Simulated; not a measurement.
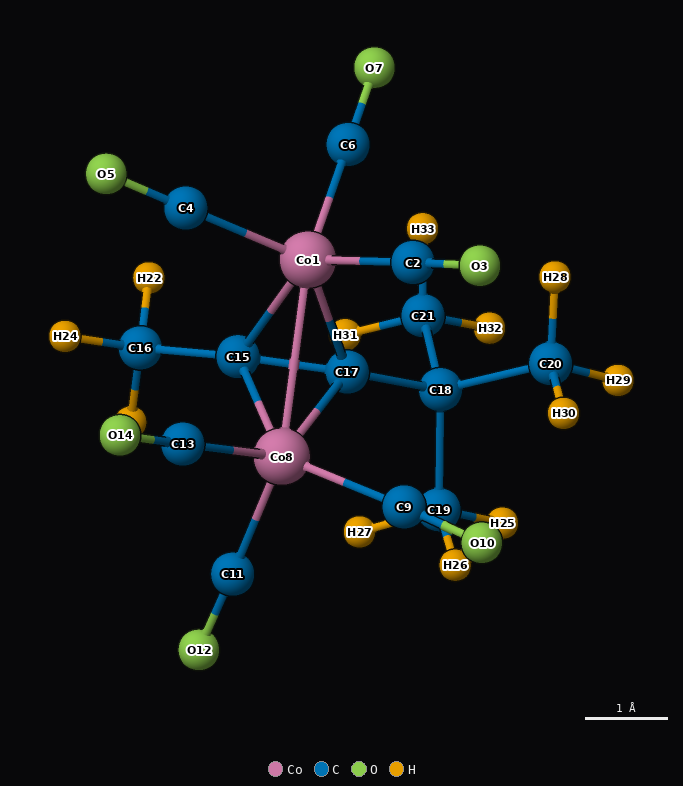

Fig. 1: The structure (ball-and-stick view, seen at a tilt; atoms are numbered from 1 in the order of the input). Sticks mark near contacts. Bond lengths as drawn: Co–Co 2.44 Å, C–C 1.35 to 1.54 Å, C–Co 1.75 to 1.97 Å, C–H 1.10 Å and C–O 1.15 Å.

**C$_{13}$H$_{12}$Co$_{2}$O$_{6}$: single-point calculation**

- system: C$_{13}$H$_{12}$Co$_{2}$O$_{6}$
- method: RHF/STO-3G

The geometry comes from this level: r2SCAN-D4/def2-SVP.

**Input file**
```yaml
crystal:
  periodic: [false, false, false]
  atoms:
    - {symbol: Co, position_ang: [-0.085820, -0.047798, 1.868949]}
    - {symbol: C, position_ang: [-0.945876, 1.448297, 2.330261]}
    - {symbol: O, position_ang: [-1.484329, 2.421134, 2.620915]}
    - {symbol: C, position_ang: [1.015638, -0.491442, 3.217443]}
    - {symbol: O, position_ang: [1.719492, -0.826706, 4.060497]}
    - {symbol: C, position_ang: [-1.360015, -1.229388, 2.109347]}
    - {symbol: O, position_ang: [-2.199835, -1.994355, 2.295843]}
    - {symbol: Co, position_ang: [1.396641, 1.169505, 0.365828]}
    - {symbol: C, position_ang: [0.559808, 2.729923, 0.060613]}
    - {symbol: O, position_ang: [0.047208, 3.728795, -0.183420]}
    - {symbol: C, position_ang: [2.473122, 1.063212, -1.017108]}
    - {symbol: O, position_ang: [3.186420, 0.968353, -1.914702]}
    - {symbol: C, position_ang: [2.585196, 1.488304, 1.660056]}
    - {symbol: O, position_ang: [3.339013, 1.699900, 2.501241]}
    - {symbol: C, position_ang: [0.997692, -0.754912, 0.401688]}
    - {symbol: C, position_ang: [1.812017, -1.978692, 0.214571]}
    - {symbol: C, position_ang: [-0.055470, -0.071120, -0.098355]}
    - {symbol: C, position_ang: [-1.092691, -0.142448, -1.189121]}
    - {symbol: C, position_ang: [-0.435367, 0.285042, -2.514352]}
    - {symbol: C, position_ang: [-2.282624, 0.773969, -0.885101]}
    - {symbol: C, position_ang: [-1.571133, -1.600442, -1.317158]}
    - {symbol: H, position_ang: [1.180682, -2.876385, 0.328635]}
    - {symbol: H, position_ang: [2.250018, -2.003587, -0.798153]}
    - {symbol: H, position_ang: [2.633319, -2.045716, 0.943620]}
    - {symbol: H, position_ang: [-1.152527, 0.165772, -3.342556]}
    - {symbol: H, position_ang: [-0.122070, 1.339525, -2.479183]}
    - {symbol: H, position_ang: [0.451018, -0.329724, -2.738491]}
    - {symbol: H, position_ang: [-2.797854, 0.457146, 0.035201]}
    - {symbol: H, position_ang: [-3.009739, 0.745675, -1.712417]}
    - {symbol: H, position_ang: [-1.958711, 1.817659, -0.752094]}
    - {symbol: H, position_ang: [-0.733715, -2.272703, -1.562388]}
    - {symbol: H, position_ang: [-2.319178, -1.681213, -2.122427]}
    - {symbol: H, position_ang: [-2.040331, -1.955573, -0.387698]}
basis:
  gaussian: {orbitals: STO-3G}
hamiltonian: {xc: hf}
scf: {omitted_lower_state_checks: [starts]}
output: {orbitals: {seedname: orbitals}}
```

Launch command:
```bash
dft run in.yaml --threads 2 --pin off --events-out ev --progress --plain --max-ram 32768MiB --backend cuda --devices 0, --max-vram 18GiB
```

**The program's output**
```
Functional definition: HF
  name "HF"
  cite "Fock, Z. Phys. 61, 126 (1930) doi:10.1007/BF01340294"
  parent pbe
  exchange = exact_x
  correlation = 0
these checks for a lower state are left out or cut short: starts
1868 factors; integrals over basis functions are off by at most 4.4e-4 eV
mean field evaluation 1: about -99262.6378 eV, gradient 4.6e2 eV
mean field evaluation 2: about -99263.8330 eV, gradient 4.6e2 eV
mean field evaluation 4: about -99506.3462 eV, gradient 2.8e2 eV
mean field evaluation 8: about -99638.1365 eV, gradient 2.4e2 eV
mean field evaluation 16: about -99824.7698 eV, gradient 2.4e-5 eV
mean field -99824.76984392 eV, -3668.4926281050 hartree, gradient 2.4e-5 eV, S^2 0.000000; 0 other end points of the search recorded, 0 dependent functions left out
reference -99824.76984392 eV, -3668.4926281050 hartree; 96, 96 occupied and 47, 47 virtual orbitals, 1868 factors
Total energy: -99824.76984392 eV, -3668.4926281050 hartree
Checks for a lower state left out: starts
```

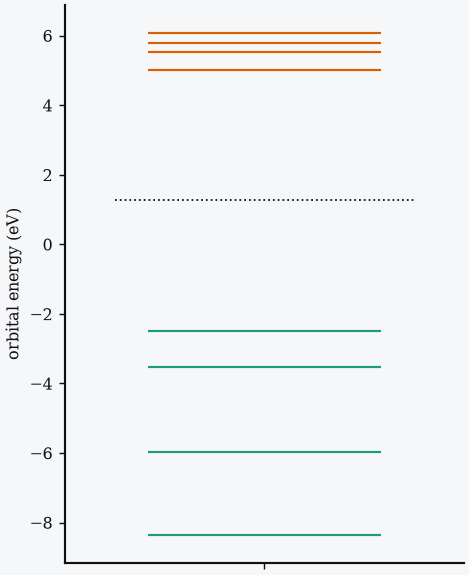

Fig. 2: Orbital energies near the frontier; the dotted line parts filled from empty levels, and levels within 0.02 eV of each other stand side by side. Highest filled −2.48 eV, lowest empty 5.02 eV, 7.50 eV apart.

**Results in brief**

```csv
quantity,value
outcome,converged
total energy,−99824.7698 eV
SCF solution under orbital rotations,stable
HOMO,−2.48 eV
LUMO,5.02 eV
hardware,"2 CPU threads and a GPU, shared host"
wall time,13 s (CPU time 5.9 s; the host was busy)
peak memory,0.79 GiB
```

Hardware used: one NVIDIA H100 GPU, with 2 threads of AMD EPYC 7R13. The machine and GPU were shared, and the program was a development build.
